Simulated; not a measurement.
# InH2(nPr) (C₃H₉In): one molecule under many settings

How do the results and run time of InH2(nPr) (C₃H₉In) respond when the settings are drawn wide?

Computed with an electronic-structure code, Gaussian basis. Level: the settings change from run to run.

1 further run of the same task is left out (set aside as unsound or not needed).

**1. The geometry**

The structure was relaxed beforehand with PBE0-D4/def2-SVP. In takes a core potential in def2 sets; no spin-orbit term is included.

13 atoms, charge 0, spin multiplicity 1.

Atoms are counted from 1 here; the program's logs count them from 0.

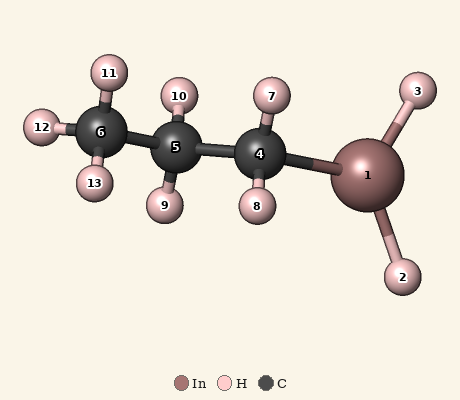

The structure; indium brown, hydrogen pink, carbon dark grey; atoms are numbered from 1 in the order of the file.

**2. r2SCAN50/def2-TZVP**

Options: D3(BJ) dispersion.

in.yaml

```yaml
crystal:
  periodic: [false, false, false]
  atoms:
    - {symbol: In, position_ang: [1.233909, 2.080225, 0.775751]}
    - {symbol: H, position_ang: [2.973688, 2.107148, 0.814549]}
    - {symbol: H, position_ang: [0.373132, 3.592296, 0.705727]}
    - {symbol: C, position_ang: [0.145013, 0.191402, 0.761268]}
    - {symbol: C, position_ang: [-0.194011, -0.295740, -0.648503]}
    - {symbol: C, position_ang: [-0.960236, -1.612389, -0.657109]}
    - {symbol: H, position_ang: [-0.780201, 0.325130, 1.347311]}
    - {symbol: H, position_ang: [0.752285, -0.563044, 1.289102]}
    - {symbol: H, position_ang: [0.729764, -0.417955, -1.242667]}
    - {symbol: H, position_ang: [-0.789683, 0.466876, -1.182107]}
    - {symbol: H, position_ang: [-1.913182, -1.519195, -0.111661]}
    - {symbol: H, position_ang: [-1.191267, -1.943041, -1.682259]}
    - {symbol: H, position_ang: [-0.379215, -2.411723, -0.169411]}
basis:
  gaussian: {orbitals: def2-TZVP}
hamiltonian: {xc: {name: r2SCAN50}, dispersion: d3bj}
scf: {omitted_lower_state_checks: [starts]}
```

The run is started by

```console
> dft run in.yaml --threads 4 --pin off --events-out ev --progress --plain --max-ram 3916MiB
```

What it wrote:

```text
Warning: the engine holds no damping parameters fitted to this dispersion correction and functional, so the run takes those fitted to r2scan50 beside the three-body term, which d3bj leaves out (hamiltonian.dispersion, under Limitations)
Functional definition: r2SCAN50
  name "r2SCAN50"
  cite "Bursch, Neugebauer, Ehlert & Grimme, J. Chem. Phys. 156, 134105 (2022) doi:10.1063/5.0086040"
  cite "Furness, Kaplan, Ning, Perdew & Sun, J. Phys. Chem. Lett. 11, 8208 (2020) doi:10.1021/acs.jpclett.0c02405"
  cite "Furness, Kaplan, Ning, Perdew & Sun, J. Phys. Chem. Lett. 11, 9248 (2020) doi:10.1021/acs.jpclett.0c03077"
  parent r2scan
  parameter a = 0.5
  parameter k0 = 0.174
  parameter k1 = 0.065
  parameter a1 = 4.9479
  exchange = (1 - a)*r2scan_x(k0 = k0, k1 = k1, a1 = a1) + a*exact_x
  correlation = r2scan_c
these checks for a lower state are left out or cut short: starts
1584 factors; their error is unknown
mean field evaluation 1: about -8422.7049 eV, gradient 5.3e1 eV
mean field evaluation 2: about -8422.3308 eV, gradient 5.3e1 eV
mean field evaluation 4: about -8429.5790 eV, gradient 1.9e0 eV
mean field evaluation 8: about -8429.6802 eV, gradient 9.8e-2 eV
mean field evaluation 16: about -8429.6802 eV, gradient 3.1e-5 eV
mean field -8429.68018801 eV, -309.7850330671 hartree, gradient 3.1e-5 eV, S^2 0.000000; 0 other end points of the search recorded, 0 dependent functions left out
reference -8429.68019906 eV, -309.7850334731 hartree; 24, 24 occupied and 173, 173 virtual orbitals, 1584 factors
Total energy: -8429.76977531 eV, -309.7883253394 hartree
Checks for a lower state left out: starts
```

Wall time 3.5 s (4 threads of Arm Neoverse V2, shared host).

**3. PBE/def2-SVPD**

Options: coordinates scaled by 1.25, D4 dispersion, the search for lower states set to off.

in.yaml

```yaml
crystal:
  periodic: [false, false, false]
  atoms:
    - {symbol: In, position_ang: [1.542387, 2.600281, 0.969689]}
    - {symbol: H, position_ang: [3.717111, 2.633935, 1.018186]}
    - {symbol: H, position_ang: [0.466416, 4.490370, 0.882159]}
    - {symbol: C, position_ang: [0.181267, 0.239252, 0.951585]}
    - {symbol: C, position_ang: [-0.242513, -0.369676, -0.810629]}
    - {symbol: C, position_ang: [-1.200294, -2.015486, -0.821387]}
    - {symbol: H, position_ang: [-0.975251, 0.406413, 1.684139]}
    - {symbol: H, position_ang: [0.940357, -0.703805, 1.611378]}
    - {symbol: H, position_ang: [0.912205, -0.522444, -1.553334]}
    - {symbol: H, position_ang: [-0.987103, 0.583595, -1.477634]}
    - {symbol: H, position_ang: [-2.391477, -1.898994, -0.139576]}
    - {symbol: H, position_ang: [-1.489084, -2.428801, -2.102824]}
    - {symbol: H, position_ang: [-0.474019, -3.014653, -0.211764]}
basis:
  gaussian: {orbitals: def2-SVPD}
hamiltonian: {xc: {name: PBE}, dispersion: d4}
scf: {lower_state_search: off}
```

Same command.

What it wrote (excerpt; [...] marks lines left out):

```text
Functional definition: PBE
  name "PBE"
  cite "Perdew, Burke & Ernzerhof, Phys. Rev. Lett. 77, 3865 (1996) doi:10.1103/PhysRevLett.77.3865"
  parent pbe
[...]
1436 factors; their error is unknown
[...]
mean field -8414.48116411 eV, -309.2264792408 hartree, gradient 9.8e-6 eV, S^2 0.000000; 0 other end points of the search recorded, 0 dependent functions left out
reference -8414.48123781 eV, -309.2264819493 hartree; 24, 24 occupied and 140, 140 virtual orbitals, 1436 factors
Total energy: -8414.75064394 eV, -309.2363824419 hartree
Checks for a lower state left out: stability, starts, cluster_reference, orbital_swaps, neighbouring_geometries, increment
```

Run time: 0.9 s. Hardware: 4 threads of Arm Neoverse V2, shared host.

**4. wB97X/def2-mTZVPP**

in.yaml

```yaml
crystal:
  periodic: [false, false, false]
  atoms:
    - {symbol: In, position_ang: [1.233909, 2.080225, 0.775751]}
    - {symbol: H, position_ang: [2.973688, 2.107148, 0.814549]}
    - {symbol: H, position_ang: [0.373132, 3.592296, 0.705727]}
    - {symbol: C, position_ang: [0.145013, 0.191402, 0.761268]}
    - {symbol: C, position_ang: [-0.194011, -0.295740, -0.648503]}
    - {symbol: C, position_ang: [-0.960236, -1.612389, -0.657109]}
    - {symbol: H, position_ang: [-0.780201, 0.325130, 1.347311]}
    - {symbol: H, position_ang: [0.752285, -0.563044, 1.289102]}
    - {symbol: H, position_ang: [0.729764, -0.417955, -1.242667]}
    - {symbol: H, position_ang: [-0.789683, 0.466876, -1.182107]}
    - {symbol: H, position_ang: [-1.913182, -1.519195, -0.111661]}
    - {symbol: H, position_ang: [-1.191267, -1.943041, -1.682259]}
    - {symbol: H, position_ang: [-0.379215, -2.411723, -0.169411]}
basis:
  gaussian: {orbitals: def2-mTZVPP}
hamiltonian: {xc: {name: wB97X}}
scf: {omitted_lower_state_checks: [starts]}
output: {forces: true}
```

Launched as before.

What it wrote (excerpt; [...] marks lines left out):

```text
Functional definition: wB97X
  name "wB97X"
  cite "Chai & Head-Gordon, J. Chem. Phys. 128, 084106 (2008) doi:10.1063/1.2834918"
  cite "Becke, J. Chem. Phys. 107, 8554 (1997) doi:10.1063/1.475007"
[...]
  # The coefficients of nought are those of the uniform gas.
[...]
      + exact_x_lr(omega)
[...]
      + integral(e_c_pw_opposite_spin*poly(b97_u_opposite, 1, cos1, cos2, cos3, cos4))
[...]
1395 factors; integrals over basis functions are off by at most 1.2e-3 eV
328 factors; integrals over basis functions are off by at most 1.1e-5 eV
[...]
mean field -8432.14949032 eV, -309.8757782531 hartree, gradient 3.9e-5 eV, S^2 0.000000; 0 other end points of the search recorded, 0 dependent functions left out
[...]
reference -8432.14943277 eV, -309.8757761381 hartree; 24, 24 occupied and 114, 114 virtual orbitals, 1395 factors
Total energy: -8432.14943277 eV, -309.8757761381 hartree
[...]
Atom 4 at    -0.194011    -0.295740    -0.648503 Å, force     0.100372     0.196078    -0.370667 eV/Å
Atom 5 at    -0.960236    -1.612389    -0.657109 Å, force    -0.195572    -0.338405     0.014615 eV/Å
Atom 6 at    -0.780201     0.325130     1.347311 Å, force     0.221658    -0.087323    -0.175647 eV/Å
Atom 7 at     0.752285    -0.563044     1.289102 Å, force    -0.196318     0.152023    -0.165118 eV/Å
Atom 8 at     0.729764    -0.417955    -1.242667 Å, force    -0.223362     0.016457     0.165650 eV/Å
Atom 9 at    -0.789683     0.466876    -1.182107 Å, force     0.133600    -0.190669     0.150948 eV/Å
Atom 10 at    -1.913182    -1.519195    -0.111661 Å, force     0.242937     0.000804    -0.132304 eV/Å
Atom 11 at    -1.191267    -1.943041    -1.682259 Å, force     0.061488     0.089683     0.255829 eV/Å
Atom 12 at    -0.379215    -2.411723    -0.169411 Å, force    -0.126870     0.216339    -0.119572 eV/Å
Dipole moment:    -0.070545    -0.124131     0.008115 e Å
Checks for a lower state left out: starts
```

Wall time 4.8 s (4 threads of Arm Neoverse V2, shared host).

Largest force 0.431 eV/Å, dipole 0.69 D.

**5. MP2/def2-TZVP**

Set apart from the defaults: atoms shaken by 0.08 Å.

in.yaml

```yaml
crystal:
  periodic: [false, false, false]
  atoms:
    - {symbol: In, position_ang: [1.191400, 2.169901, 0.826514]}
    - {symbol: H, position_ang: [3.061705, 2.161648, 0.685718]}
    - {symbol: H, position_ang: [0.493538, 3.570832, 0.744103]}
    - {symbol: C, position_ang: [0.351006, 0.174204, 0.795201]}
    - {symbol: C, position_ang: [-0.154719, -0.165590, -0.590447]}
    - {symbol: C, position_ang: [-0.910844, -1.618974, -0.636100]}
    - {symbol: H, position_ang: [-0.825633, 0.247280, 1.368887]}
    - {symbol: H, position_ang: [0.761066, -0.471228, 1.381734]}
    - {symbol: H, position_ang: [0.742321, -0.329653, -1.121036]}
    - {symbol: H, position_ang: [-0.723431, 0.356332, -1.114431]}
    - {symbol: H, position_ang: [-1.946664, -1.673726, -0.079108]}
    - {symbol: H, position_ang: [-1.145011, -2.056071, -1.681470]}
    - {symbol: H, position_ang: [-0.394956, -2.341188, -0.120189]}
basis:
  gaussian: {orbitals: def2-TZVP}
hamiltonian: {xc: {name: HF}}
correlation: {method: mp2}
```

Launched as before.

What it wrote:

```text
Functional definition: HF
  name "HF"
  cite "Fock, Z. Phys. 61, 126 (1930) doi:10.1007/BF01340294"
  parent pbe
  exchange = exact_x
  correlation = 0
1533 factors; integrals over basis functions are off by at most 1.1e-3 eV
mean field evaluation 1: about -8375.8083 eV, gradient 3.6e1 eV
mean field evaluation 2: about -8375.9157 eV, gradient 3.6e1 eV
mean field evaluation 4: about -8379.7063 eV, gradient 3.9e0 eV
mean field evaluation 8: about -8379.7701 eV, gradient 2.5e-1 eV
mean field -8379.77046296 eV, -307.9508845013 hartree, gradient 8.7e-7 eV, S^2 0.000000; 0 other end points of the search recorded, 0 dependent functions left out
7 core orbitals not correlated: weight in the atoms' cores, before any rotation towards them, 1.000 or more for the frozen orbitals, at most 0.000 for the correlated occupied ones
reference -8379.77046296 eV, -307.9508845013 hartree; 17, 17 occupied and 173, 173 virtual orbitals, 1533 factors
second order -22.02411895 eV of doubles, -0.00000000 eV of singles
Total energy: -8401.79458191 eV, -308.7602559443 hartree
```

It took 1.9 s on 4 threads of Arm Neoverse V2, shared host.

**6. The runs in one table**

```csv
level,charge,multiplicity,geometry,functions,energy (eV),time
r2SCAN50/def2-TZVP,0,1,relaxed,197,-8429.770,3.5 s
PBE/def2-SVPD,0,1,scaled,164,-8414.751,0.9 s
wB97X/def2-mTZVPP,0,1,relaxed,138,-8432.149,4.8 s
MP2/def2-TZVP,0,1,shaken,197,-8401.795,1.9 s
```

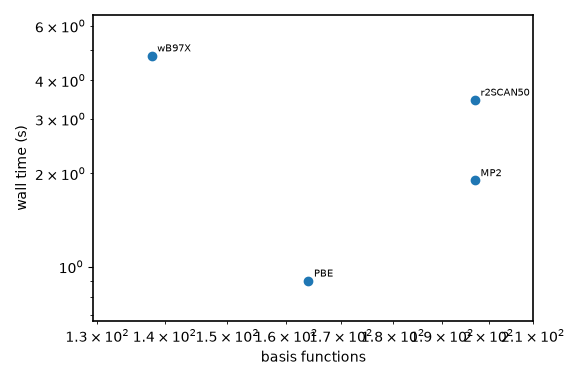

Wall time against the number of basis functions (shared host).

**7. Results**

| quantity | value |
| --- | --- |
| runs | 4 |
| quickest | PBE/def2-SVPD, 0.9 s |
| slowest | wB97X/def2-mTZVPP, 4.8 s |
| spread of total energies, same state and geometry | 2.4 eV |

Run time spans a factor of 5, from PBE/def2-SVPD to wB97X/def2-mTZVPP. The jobs differ in tasks and options as well as level. Total energies at one charge and spin differ by 2 eV between levels, so only differences within one level mean anything. At the PBE0-D4/def2-SVP geometry and in the same state, runs without warnings or point charges leave forces up to 0.43 eV/Å (wB97X/def2-mTZVPP).
